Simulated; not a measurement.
# Optical absorption of diamond by PBEsol, r²SCAN and LDA

Diamond (C) in the cubic space group Fd3̄m, with a = 3.567 Å. The same cell was run with PBEsol, r²SCAN and LDA on 16 × 16 × 16 k-points with the bands interpolated in between, for independent particles. The plot shows ε₂.

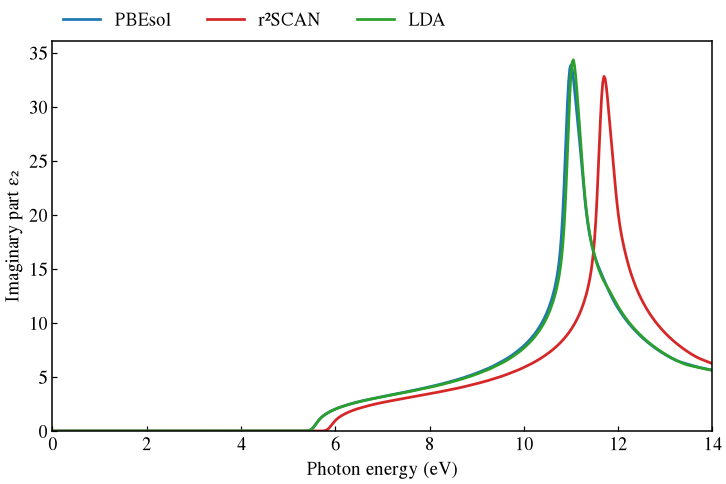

| functional | smallest vertical gap (eV) | ε∞ |
| --- | --- | --- |
| PBEsol | 5.54 | 6.04 |
| r²SCAN | 5.88 | 5.72 |
| LDA | 5.54 | 5.99 |

r²SCAN opens the widest vertical gap, 5.88 eV, 0.34 eV more than PBEsol, and has the lowest ε∞. Moved up by 0.70 eV, the curve of PBEsol stays within 4 % of the tallest peak from that of r²SCAN. The attraction between electron and hole is left out; it would move strength to lower energies. Local fields are left out. With PBEsol the smallest gap of all, 4.01 eV, is indirect; the weak absorption that sets in there needs phonons and is missing here. All of these functionals as a rule give too small a gap.

Values given without a source come from calculations.

Measured cost of the runs behind these results (SCF, optical response and bands, C, 2 atoms, k-mesh 11×11×11, dense mesh 16×16×16), all on 4 threads of Arm Neoverse V2, shared host:

| level | cutoff | wall time |
| --- | --- | --- |
| PBEsol | 420 eV | 2.4 s |
| LDA | 420 eV | 2.8 s |
| r2SCAN | 500 eV | 3.6 s |
